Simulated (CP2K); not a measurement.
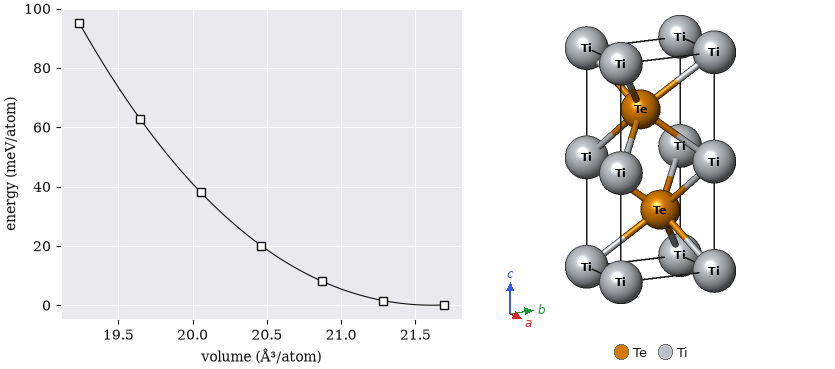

The plot gives the computed energy against volume for TiTe, space group P6_3/mmc (No. 194). The conventional cell is drawn beside the plot.

Structure:
```
CELL_PARAMETERS angstrom
3.84200 0.00000 0.00000
-1.92100 3.32727 0.00000
0.00000 0.00000 6.40300
ATOMIC_POSITIONS crystal
Te 0.66667 0.33333 0.75000
Te 0.33333 0.66667 0.25000
Ti 0.00000 0.00000 0.50000
Ti 0.00000 0.00000 0.00000
```

Method: DFT in Gaussian orbitals with a plane-wave density, no spin polarisation; energies at scaled volumes of the given cell, shape and fractions fixed, counted from the fit's minimum, third-order Birch-Murnaghan fit (CP2K 2026.2). Level: PBEsol.

k mesh 8×8×4; occupations Fermi–Dirac; smearing width 0.05 eV; potentials GTH PBE with UZH TZVP basis; density cutoff 6123 eV; program settings ngrids 4, basis sets Te TZVP-MOLOPT-PBE-GTH-q6, basis sets Ti TZVP-MOLOPT-PBE-GTH-q12, cutoff ry 450 Ry, rel cutoff ry 60 Ry.

From this curve and the settings, what does the calculation give for the pressure at the same points?

The pressure falls from 14.23 GPa at volume 19.24 Å³/atom to −0.32 GPa at 21.69 Å³/atom, and changes sign near 21.62 Å³/atom.

```csv
volume (Å³/atom),pressure (GPa)
19.24,14.23
19.64,11.13
20.05,8.34
20.46,5.83
20.87,3.57
21.28,1.52
21.69,-0.32
```

Note: the fit and the printed pressures don't fully agree, or the minimum lies near the end of the range; shape and atomic fractions are frozen while scaling, which makes layered, chain and framework solids too stiff.

Cost: the PBEsol equation of state behind this (4 atoms in its input) took 3.1 min on 3 threads of Arm Neoverse V2. The host was shared, so the time is rough.
